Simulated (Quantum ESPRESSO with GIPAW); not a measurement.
# Why O(1) and O(2) differ in the NMR of Li₂CO₃

Li₂CO₃, monoclinic, space group C2/c (No. 15). Shieldings were computed by the GIPAW method with PBEsol in Quantum ESPRESSO, after the atoms had been relaxed in the given cell. The method adds up four parts: the currents of the core electrons, of the valence electrons as smooth waves, and two corrections for what these waves miss close to the nucleus, one diamagnetic and one paramagnetic.

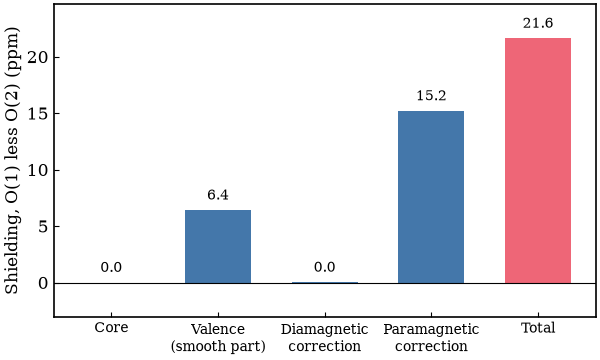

| site | neighbours | core | valence | diamagnetic corr. | paramagnetic corr. | shielding (ppm) |
| --- | --- | --- | --- | --- | --- | --- |
| O(2) | one C and two Li at 1.28 to 1.89 Å | 270.5 | 17.4 | 18.0 | −236.3 | 69.6 |
| O(1) | one C and three Li at 1.30 to 2.01 Å | 270.5 | 23.8 | 18.0 | −221.1 | 91.2 |

O(1) is shielded by 21.6 ppm more than O(2). Most of this, 15.2 ppm, comes from the paramagnetic correction. The core, though it shields strongly, is taken from the free atom and drops out of the difference. The paramagnetic part depends on how easily the field mixes filled with empty states around the atom, which is where neighbours and bonds tell.

Measured cost of this study's runs, whether or not they are used above (PBEsol, Li2CO3, 12 atoms, k-mesh 4×4×3, cutoff 55 Ry), all on 8 MPI ranks of Intel Xeon 6975P-C (Granite Rapids), shared host:

| program | run | wall time |
| --- | --- | --- |
| Quantum ESPRESSO's pw.x | SCF | 66 s |
| Quantum ESPRESSO's gipaw.x | NMR shieldings | 7.2 min |

Each time is that of one step. Some steps read the files of earlier runs, which need not all be listed here.

[This study's Quantum ESPRESSO runs used a patched development version (8.0dev).]
